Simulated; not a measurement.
# Direct or indirect: GeS (Pnma)

```
Ge S
1.0
    10.48100    0.00000    0.00000
     0.00000    3.64600    0.00000
     0.00000    0.00000    4.29900
Ge S
4 4
Direct
  0.87790 0.75000 0.87230
  0.62210 0.25000 0.37230
  0.37790 0.75000 0.62770
  0.12210 0.25000 0.12770
  0.15050 0.75000 0.49770
  0.34950 0.25000 0.99770
  0.65050 0.75000 0.00230
  0.84950 0.25000 0.50230
```

Method: PBEsol, independent particles, without spin-orbit coupling, line width 0.1 eV (Gaussian). The band structure gives a fundamental gap of 1.05 eV. The spectrum of vertical transitions near the edge:

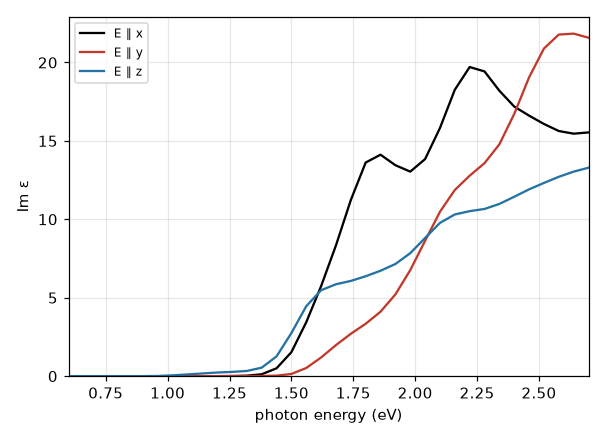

Task: Is the gap direct or indirect, and about where do vertical transitions set in?

Result: Direct: the band path has its least direct gap at the fundamental one, 1.05 eV, and the curves rise from there. Lines are broadened by 0.1 eV, which spreads the edge. Along the first axis the transitions at the gap are weak, so the curve there climbs slowly.

Wall times of the underlying runs (PBEsol, GeS, 8 atoms, k-mesh 3×7×6, cutoff 420 eV), all on 4 threads of Intel Xeon at 2.50GHz (Skylake/Cascade Lake), shared host:

| run | dense mesh | wall time |
| --- | --- | --- |
| SCF and bands | – | 14 s |
| SCF and optical response | 2×6×6 | 2.2 min |

[Logs are printed without paths, hosts, clocks, repeated set-up lines and the standing remarks that a program may print on its own settings, such as how far it seeks lower states.]
